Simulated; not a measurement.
**AlSi (quartet): one geometry, many settings at distance Si1–Al2 = 3.288 Å**

What do other methods and options give for AlSi (quartet) at this geometry, and how long do they take?

Program: an electronic-structure code, Gaussian basis. Level of theory: the settings change from run to run. These are calculated values, not measurements.

23 further runs of the same task are left out: 19 that didn't finish, 4 set aside as unsound or not needed.

**1. The system**

The geometry derives from a PBE0/def2-TZVP stationary point (not a proven minimum). One bond is set to the value named and the two fragments are kept rigid.

2 atoms, charge 0, spin multiplicity 4.

Atoms are counted from 1 here; the program's logs count them from 0.

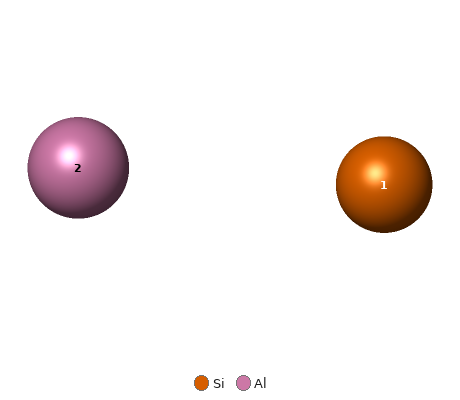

The structure; silicon orange, aluminium pink; atoms are numbered from 1 in the order of the file.

**2. BCCD(T) on UHF/cc-pVDZ**

in.yaml

```yaml
crystal:
  periodic: [false, false, false]
  atoms:
    - {symbol: Si, position_ang: [0.000000, 0.000000, 0.000000]}
    - {symbol: Al, position_ang: [0.000000, 0.000000, 3.288000]}
basis:
  gaussian: {orbitals: cc-pVDZ, point_charges: [{charge: -0.50, position_ang: [3.092, 0.456, -0.058]}]}
magnetization: {spin_polarized: true, initial_magnetization: 3}
correlation: {method: bccd_t, electrons: valence}
```

Started as:

```
> dft run in.yaml --threads 1 --pin off --events-out ev --progress --plain --max-ram 2393MiB
```

Log, cut to the lines that bear on the results:

```text
Functional definition: HF
  name "HF"
  cite "Fock, Z. Phys. 61, 126 (1930) doi:10.1007/BF01340294"
  parent pbe
[...]
367 factors; integrals over basis functions are off by at most 8.3e-4 eV
[...]
mean field -14442.37209581 eV, -530.7473851295 hartree, gradient 3.0e-6 eV, S^2 3.778117; 23 other end points of the search recorded, 0 dependent functions left out
determinant -14442.37209581 eV, -530.7473851295 hartree, with singles and doubles -14445.75478133 eV, -530.8716965297 hartree
determinant -14442.29127738 eV, -530.7444151072 hartree, with singles and doubles -14445.67938455 eV, -530.8689257489 hartree
determinant -14442.19540381 eV, -530.7408918183 hartree, with singles and doubles -14445.69990472 eV, -530.8696798513 hartree
determinant -14442.17393213 eV, -530.7401027487 hartree, with singles and doubles -14445.72554663 eV, -530.8706221744 hartree
determinant -14442.09528130 eV, -530.7372123841 hartree, with singles and doubles -14445.20313593 eV, -530.8514239349 hartree
determinant -14442.07290651 eV, -530.7363901258 hartree, with singles and doubles -14445.62265919 eV, -530.8668411304 hartree
determinant -14441.69869815 eV, -530.7226382222 hartree, with singles and doubles -14444.83282662 eV, -530.8378153190 hartree
determinant -14441.57446237 eV, -530.7180726415 hartree, with singles and doubles -14444.71244969 eV, -530.8333915482 hartree
determinant -14441.50104522 eV, -530.7153746110 hartree, with singles and doubles -14444.64227399 eV, -530.8308126390 hartree
determinant -14440.99974601 eV, -530.6969522047 hartree, with singles and doubles -14444.19138566 eV, -530.8142427986 hartree
determinant -14440.66891168 eV, -530.6847942673 hartree, with singles and doubles -14443.88464385 eV, -530.8029702449 hartree
determinant -14442.37209581 eV, -530.7473851295 hartree, with singles and doubles -14445.75714677 eV, -530.8717834579 hartree
determinant -14442.29127738 eV, -530.7444151072 hartree, with singles and doubles -14445.69031580 eV, -530.8693274650 hartree
determinant -14442.19540381 eV, -530.7408918183 hartree, with singles and doubles -14445.70942903 eV, -530.8700298634 hartree
determinant -14442.17393213 eV, -530.7401027487 hartree, with singles and doubles -14445.73465481 eV, -530.8709568936 hartree
determinant -14442.07290651 eV, -530.7363901258 hartree, with singles and doubles -14445.63739396 eV, -530.8673826231 hartree
10 core orbitals not correlated: weight in the atoms' cores, before any rotation towards them, 1.000 or more for the frozen orbitals, at most 0.000 for the correlated occupied ones
reference -14442.37209581 eV, -530.7473851295 hartree; 5, 2 occupied and 21, 24 virtual orbitals, 367 factors
second order -2.40137184 eV of doubles, -0.00000000 eV of singles
cycle   1  -3.38330101 eV  change    1.7e-3 eV  update   3.9e-2
[...]
cycle  21  -3.35709275 eV  change   -9.5e-7 eV  update   6.4e-6
perturbative correction -0.19568862 eV, -0.0071914240 hartree
Total energy: -14445.92487717 eV, -530.8779474364 hartree
```

Wall time 6 s (1 thread of Arm Neoverse V1, shared host).

From the report: ⟨S²⟩ of the determinant 3.778 (pure quartet: 3.75); correlation -3.5528 eV; largest double amplitude 0.12.

**3. CASCI(7,6)/cc-pVDZ**

in.yaml

```yaml
crystal:
  periodic: [false, false, false]
  atoms:
    - {symbol: Si, position_ang: [0.000000, 0.000000, 0.000000]}
    - {symbol: Al, position_ang: [0.000000, 0.000000, 3.288000]}
basis:
  gaussian: {orbitals: cc-pVDZ}
magnetization: {spin_polarized: false, initial_magnetization: 3}
correlation: {active_space: {window: {electrons: 7, orbitals: 6}, fixed_orbitals: true}}
output: {forces: true}
```

The command is unchanged.

Log, cut to the lines that bear on the results:

```text
Functional definition: HF
  name "HF"
  cite "Fock, Z. Phys. 61, 126 (1930) doi:10.1007/BF01340294"
  parent pbe
[...]
367 factors; integrals over basis functions are off by at most 8.3e-4 eV
[...]
mean field -14442.45701510 eV, -530.7505058560 hartree, gradient 2.2e-6 eV, S^2 3.750000; 13 other end points of the search recorded, 0 dependent functions left out
reference -14442.45701510 eV, -530.7505058560 hartree; 15, 12 occupied and 21, 24 virtual orbitals, 367 factors
state -14442.66724858 eV, -530.7582317937 hartree
[...]
WARN: the results are in doubt because the space or a class takes a part of the degenerate orbitals at 0.3137 eV
Total energy: -14442.66724858 eV, -530.7582317937 hartree
Atom 0 at     0.000000     0.000000     0.000000 Å, force    -0.000000    -0.000000     1.310919 eV/Å
Atom 1 at     0.000000     0.000000     3.288000 Å, force    -0.000000    -0.000000    -1.310919 eV/Å
Dipole moment:    -0.000000     0.000000     1.025070 e Å
In doubt: the space or a class takes a part of the degenerate orbitals at 0.3137 eV
```

Run time: 0.96 s. Hardware: 1 thread of Arm Neoverse V1, shared host.

From the report: 28 determinants; active occupations 2.00, 1.97, 1.00, 1.00, 1.00, 0.03. Mind the lines of doubt at the end of the log.

**4. HF/cc-pVDZ**

Edit in.yaml of step 3 so:

```diff
@@ -8,3 +8,4 @@
 magnetization: {spin_polarized: false, initial_magnetization: 3}
-correlation: {active_space: {window: {electrons: 7, orbitals: 6}, fixed_orbitals: true}}
-output: {forces: true}
+hamiltonian: {xc: hf, pseudopotentials: {relativity: none}}
+scf: {lower_state_search: light}
+output: {orbitals: {seedname: orbitals}}
```

Same command.

Log:

```text
Functional definition: HF
  name "HF"
  cite "Fock, Z. Phys. 61, 126 (1930) doi:10.1007/BF01340294"
  parent pbe
  exchange = exact_x
  correlation = 0
367 factors; integrals over basis functions are off by at most 8.3e-4 eV
mean field evaluation 1: about -14441.8997 eV, gradient 5.2e0 eV
mean field evaluation 2: about -14441.9193 eV, gradient 5.3e0 eV
mean field evaluation 4: about -14442.3748 eV, gradient 1.9e0 eV
mean field evaluation 8: about -14442.4512 eV, gradient 2.6e-1 eV
mean field evaluation 16: about -14436.7984 eV, gradient 3.6e1 eV
mean field evaluation 32: about -14440.4352 eV, gradient 6.4e0 eV
mean field evaluation 64: about -14442.3075 eV, gradient 1.6e0 eV
mean field evaluation 96: about -14441.3558 eV, gradient 1.4e-1 eV
mean field evaluation 128: about -14436.9973 eV, gradient 2.9e0 eV
mean field -14442.45701510 eV, -530.7505058560 hartree, gradient 1.8e-5 eV, S^2 3.750000; 3 other end points of the search recorded, 0 dependent functions left out
reference -14442.45701510 eV, -530.7505058560 hartree; 15, 12 occupied and 21, 24 virtual orbitals, 367 factors
Total energy: -14442.45701510 eV, -530.7505058560 hartree
```

It took 0.57 s on 1 thread of Arm Neoverse V1, shared host.

**5. CASSCF(7,7)/cc-pVDZ**

in.yaml

```yaml
crystal:
  periodic: [false, false, false]
  atoms:
    - {symbol: Si, position_ang: [0.000000, 0.000000, 0.000000]}
    - {symbol: Al, position_ang: [0.000000, 0.000000, 3.288000]}
basis:
  gaussian: {orbitals: cc-pVDZ}
magnetization: {spin_polarized: false, initial_magnetization: 3}
correlation: {active_space: {window: {electrons: 7, orbitals: 7}, states: [{multiplicity: 4, weights: [1, 1, 1]}]}}
output: {forces: true}
```

The command is unchanged.

Log, cut to the lines that bear on the results:

```text
Functional definition: HF
  name "HF"
  cite "Fock, Z. Phys. 61, 126 (1930) doi:10.1007/BF01340294"
  parent pbe
[...]
656 factors; integrals over basis functions are off by at most 2.3e-7 eV
[...]
mean field -14442.45703371 eV, -530.7505065400 hartree, gradient 2.3e-6 eV, S^2 3.750000; 13 other end points of the search recorded, 0 dependent functions left out
reference -14442.45703371 eV, -530.7505065400 hartree; 15, 12 occupied and 21, 24 virtual orbitals, 656 factors
state -14443.16427749 eV, -530.7764972693 hartree
state -14442.09733915 eV, -530.7372880087 hartree
state -14442.07354337 eV, -530.7364135298 hartree
the orbitals are reached from a further start. From the first start the search ends at -14442.22995248 eV, -530.7421614586 hartree
[...]
Total energy: -14442.44505334 eV, -530.7500662693 hartree
Atom 0 at     0.000000     0.000000     0.000000 Å, force     0.000000     0.000000     0.396938 eV/Å
Atom 1 at     0.000000     0.000000     3.288000 Å, force    -0.000000    -0.000000    -0.396938 eV/Å
Dipole moment:     0.000000     0.000000     0.192314 e Å
```

It took 6 s on 1 thread of Arm Neoverse V1, shared host.

From the report: 441 determinants; active occupations (of the averaged states) 1.97, 1.93, 0.99, 0.69, 0.68, 0.67, 0.07.

**6. CCSD on UHF/def2-mTZVP**

in.yaml

```yaml
crystal:
  periodic: [false, false, false]
  atoms:
    - {symbol: Si, position_ang: [0.000000, 0.000000, 0.000000]}
    - {symbol: Al, position_ang: [0.000000, 0.000000, 3.288000]}
basis:
  gaussian: {orbitals: def2-mTZVP, fitting: {mean_field: def2-universal-jkfit}}
magnetization: {spin_polarized: true, initial_magnetization: 3}
correlation: {method: ccsd, electrons: valence}
output: {forces: true}
```

Launched as before.

Log, cut to the lines that bear on the results:

```text
Functional definition: HF
  name "HF"
  cite "Fock, Z. Phys. 61, 126 (1930) doi:10.1007/BF01340294"
  parent pbe
[...]
256 factors; integrals over basis functions are off by at most 8.7e-2 eV
[...]
mean field -14442.46418353 eV, -530.7507692907 hartree, gradient 2.1e-6 eV, S^2 3.777014; 16 other end points of the search recorded, 0 dependent functions left out
determinant -14442.46418353 eV, -530.7507692907 hartree, with singles and doubles -14445.29548673 eV, -530.8548177642 hartree
determinant -14441.55915826 eV, -530.7175102256 hartree, with singles and doubles -14444.18414470 eV, -530.8139766980 hartree
determinant -14441.45516669 eV, -530.7136886061 hartree, with singles and doubles -14444.09616692 eV, -530.8107435744 hartree
determinant -14440.58100024 eV, -530.6815635813 hartree, with singles and doubles -14443.31190316 eV, -530.7819224127 hartree
determinant -14439.19997512 eV, -530.6308118443 hartree, with singles and doubles -14441.28946100 eV, -530.7075990342 hartree
determinant -14439.03685937 eV, -530.6248174512 hartree, with singles and doubles -14440.95898902 eV, -530.6954544128 hartree
10 core orbitals not correlated: weight in the atoms' cores, before any rotation towards them, 1.000 or more for the frozen orbitals, at most 0.000 for the correlated occupied ones
reference -14442.46418353 eV, -530.7507692907 hartree; 5, 2 occupied and 29, 32 virtual orbitals, 256 factors
second order -2.02912772 eV of doubles, -0.00000000 eV of singles
cycle   1  -2.83014209 eV  change    1.2e-3 eV  update   2.6e-3
[...]
cycle  12  -2.83133100 eV  change   -1.5e-7 eV  update   3.3e-7
[...]
Total energy: -14445.29551452 eV, -530.8548187858 hartree
Atom 0 at     0.000000     0.000000     0.000000 Å, force     0.000000     0.000000     1.283338 eV/Å
Atom 1 at     0.000000     0.000000     3.288000 Å, force    -0.000000    -0.000000    -1.283338 eV/Å
Dipole moment:     0.000000    -0.000000     0.878251 e Å
```

Wall time 5 s (1 thread of Arm Neoverse V1, shared host).

From the report: ⟨S²⟩ of the determinant 3.777 (pure quartet: 3.75); correlation -2.8313 eV; T1 0.055; largest double amplitude 0.09.

**7. CASSCF(5,5)/cc-pVDZ**

in.yaml

```yaml
crystal:
  periodic: [false, false, false]
  atoms:
    - {symbol: Si, position_ang: [0.000000, 0.000000, 0.000000]}
    - {symbol: Al, position_ang: [0.000000, 0.000000, 3.288000]}
basis:
  gaussian: {orbitals: cc-pVDZ}
magnetization: {spin_polarized: false, initial_magnetization: 3}
correlation: {active_space: {window: {electrons: 5, orbitals: 5}}}
accuracy: high
scf: {lower_state_search: light}
output: {forces: true}
```

Same command.

Log, cut to the lines that bear on the results:

```text
Functional definition: HF
  name "HF"
  cite "Fock, Z. Phys. 61, 126 (1930) doi:10.1007/BF01340294"
  parent pbe
[...]
674 factors; integrals over basis functions are off by at most 3.5e-9 eV
[...]
mean field -14442.45703373 eV, -530.7505065406 hartree, gradient 3.2e-8 eV, S^2 3.750000; 13 other end points of the search recorded, 0 dependent functions left out
reference -14442.45703373 eV, -530.7505065406 hartree; 15, 12 occupied and 21, 24 virtual orbitals, 674 factors
state -14442.84729184 eV, -530.7648482615 hartree
[...]
Total energy: -14442.84729184 eV, -530.7648482615 hartree
Atom 0 at     0.000000     0.000000     0.000000 Å, force     0.000000     0.000000     1.223665 eV/Å
Atom 1 at     0.000000     0.000000     3.288000 Å, force    -0.000000    -0.000000    -1.223665 eV/Å
Dipole moment:     0.000000     0.000000     1.044867 e Å
```

Run time: 2.7 s. Hardware: 1 thread of Arm Neoverse V1, shared host.

From the report: 25 determinants; active occupations 1.94, 1.00, 1.00, 1.00, 0.06.

**8. HF/STO-3G**

in.yaml

```yaml
crystal:
  periodic: [false, false, false]
  atoms:
    - {symbol: Si, position_ang: [0.000000, 0.000000, 0.000000]}
    - {symbol: Al, position_ang: [0.000000, 0.000000, 3.288000]}
basis:
  gaussian: {orbitals: STO-3G, fitting: {mean_field: def2-universal-jkfit}}
magnetization: {spin_polarized: false, initial_magnetization: 3}
hamiltonian: {xc: hf}
output: {forces: true, orbitals: {seedname: orbitals}}
```

Same command.

Log, cut to the lines that bear on the results:

```text
Functional definition: HF
  name "HF"
  cite "Fock, Z. Phys. 61, 126 (1930) doi:10.1007/BF01340294"
  parent pbe
[...]
256 factors; integrals over basis functions are off by at most 7.5e-3 eV
[...]
mean field -14268.55579005 eV, -524.3597537098 hartree, gradient 1.7e-5 eV, S^2 3.750000; 9 other end points of the search recorded, 0 dependent functions left out
[...]
reference -14268.55579005 eV, -524.3597537098 hartree; 15, 12 occupied and 3, 6 virtual orbitals, 256 factors
Total energy: -14268.55579005 eV, -524.3597537098 hartree
Atom 0 at     0.000000     0.000000     0.000000 Å, force     0.000000    -0.000000     1.969734 eV/Å
Atom 1 at     0.000000     0.000000     3.288000 Å, force    -0.000000     0.000000    -1.969734 eV/Å
Dipole moment:    -0.000000     0.000000     0.805011 e Å
```

Run time: 0.36 s. Hardware: 1 thread of Arm Neoverse V1, shared host.

**9. CCSDT(Q)/B on UHF/cc-pVDZ**

in.yaml

```yaml
crystal:
  periodic: [false, false, false]
  atoms:
    - {symbol: Si, position_ang: [0.000000, 0.000000, 0.000000]}
    - {symbol: Al, position_ang: [0.000000, 0.000000, 3.288000]}
basis:
  gaussian: {orbitals: cc-pVDZ}
magnetization: {spin_polarized: true, initial_magnetization: 3}
correlation: {method: ccsdt_q_b, electrons: outside_noble_gas}
scf: {lower_state_search: off}
```

Launched as before.

Log, cut to the lines that bear on the results:

```text
Functional definition: HF
  name "HF"
  cite "Fock, Z. Phys. 61, 126 (1930) doi:10.1007/BF01340294"
  parent pbe
[...]
656 factors; integrals over basis functions are off by at most 2.3e-7 eV
[...]
mean field -14442.55433582 eV, -530.7540823264 hartree, gradient 2.8e-6 eV, S^2 3.777395; 0 other end points of the search recorded, 0 dependent functions left out
10 core orbitals not correlated: weight in the atoms' cores, before any rotation towards them, 1.000 or more for the frozen orbitals, at most 0.000 for the correlated occupied ones
reference -14442.55433582 eV, -530.7540823264 hartree; 5, 2 occupied and 21, 24 virtual orbitals, 656 factors
second order -2.40354713 eV of doubles, -0.00000000 eV of singles
cycle   1  -2.99254876 eV  change   -5.9e-1 eV  update   9.5e-2
[...]
cycle  21  -3.53314630 eV  change    6.0e-7 eV  update   7.8e-7
perturbative correction -0.01927066 eV, -0.0007081836 hartree
Total energy: -14446.10675278 eV, -530.8846312417 hartree
Checks for a lower state left out: stability, starts, cluster_reference, orbital_swaps, neighbouring_geometries, increment
```

Wall time 3.7 s (1 thread of Arm Neoverse V1, shared host).

From the report: ⟨S²⟩ of the determinant 3.777 (pure quartet: 3.75); correlation -3.5524 eV; T1 0.076; largest double amplitude 0.14.

**10. BCCD on ROHF/6-31G**

in.yaml

```yaml
crystal:
  periodic: [false, false, false]
  atoms:
    - {symbol: Si, position_ang: [0.000000, 0.000000, 0.000000]}
    - {symbol: Al, position_ang: [0.000000, 0.000000, 3.288000]}
basis:
  gaussian: {orbitals: 6-31G}
magnetization: {spin_polarized: false, initial_magnetization: 3}
hamiltonian: {pseudopotentials: {relativity: none}}
correlation: {method: bccd, electrons: all}
```

Same command.

Log, cut to the lines that bear on the results:

```text
Functional definition: HF
  name "HF"
  cite "Fock, Z. Phys. 61, 126 (1930) doi:10.1007/BF01340294"
  parent pbe
[...]
278 factors; integrals over basis functions are off by at most 1.4e-4 eV
[...]
mean field -14441.38050461 eV, -530.7109448253 hartree, gradient 1.7e-6 eV, S^2 3.750000; 17 other end points of the search recorded, 0 dependent functions left out
[...]
determinant -14441.38050461 eV, -530.7109448253 hartree, with singles and doubles -14443.42855216 eV, -530.7862091842 hartree
determinant -14440.47307267 eV, -530.6775973163 hartree, with singles and doubles -14442.20797044 eV, -530.7413536337 hartree
determinant -14440.39779500 eV, -530.6748309130 hartree, with singles and doubles -14442.11405316 eV, -530.7379022370 hartree
determinant -14439.76934825 eV, -530.6517359208 hartree, with singles and doubles -14441.99034763 eV, -530.7333561426 hartree
determinant -14439.51095636 eV, -530.6422401940 hartree, with singles and doubles -14441.29249344 eV, -530.7077104741 hartree
determinant -14437.90267187 eV, -530.5831368294 hartree, with singles and doubles -14440.65660601 eV, -530.6843420423 hartree
reference -14441.38050461 eV, -530.7109448253 hartree; 15, 12 occupied and 11, 14 virtual orbitals, 278 factors
second order -1.35274680 eV of doubles, -0.03354553 eV of singles
cycle   1  -2.03530215 eV  change    1.3e-2 eV  update   3.1e-2
[...]
cycle  11  -2.01816317 eV  change   -1.3e-6 eV  update   1.2e-5
Total energy: -14443.39866778 eV, -530.7851109538 hartree
```

Wall time 2.9 s (1 thread of Arm Neoverse V1, shared host).

From the report: correlation -2.0182 eV; largest double amplitude 0.09.

**11. The runs in one table**

Where basis and cores are those of an earlier FCI/cc-pVDZ run (-14446.1065 eV), and the state is the same kind, the miss against it is given. † marks a result that the program doubts.

```tsv
level	correlated	functions	energy (eV)	from FCI (meV)	time
BCCD(T) on UHF/cc-pVDZ (beside a point charge)	valence	36	-14445.9249		6 s
CASCI(7,6)/cc-pVDZ †		36	-14442.6672	3439.3	0.96 s
HF/cc-pVDZ		36	-14442.4570		0.57 s
CASSCF(7,7)/cc-pVDZ (mean of several states)		36	-14442.4451		6 s
CCSD on UHF/def2-mTZVP	valence	44	-14445.2955		5 s
CASSCF(5,5)/cc-pVDZ		36	-14442.8473	3259.2	2.7 s
HF/STO-3G		18	-14268.5558		0.36 s
CCSDT(Q)/B on UHF/cc-pVDZ	outside noble gas	36	-14446.1068	-0.2	3.7 s
BCCD on ROHF/6-31G	all	26	-14443.3987		2.9 s
```

**12. Outcome**

| quantity | value |
| --- | --- |
| runs | 9 |
| quickest | HF/STO-3G, 0.36 s |
| slowest | BCCD(T) on UHF/cc-pVDZ (beside a point charge), 6 s |

Total energies in different bases, with other cores or another treatment of relativity can't be set against each other. BCCD(T) on UHF/cc-pVDZ (beside a point charge) took 17 times as long as HF/STO-3G; the jobs differ in more than the method. Hartree-Fock, CASSCF and CASCI lack dynamic correlation by design.
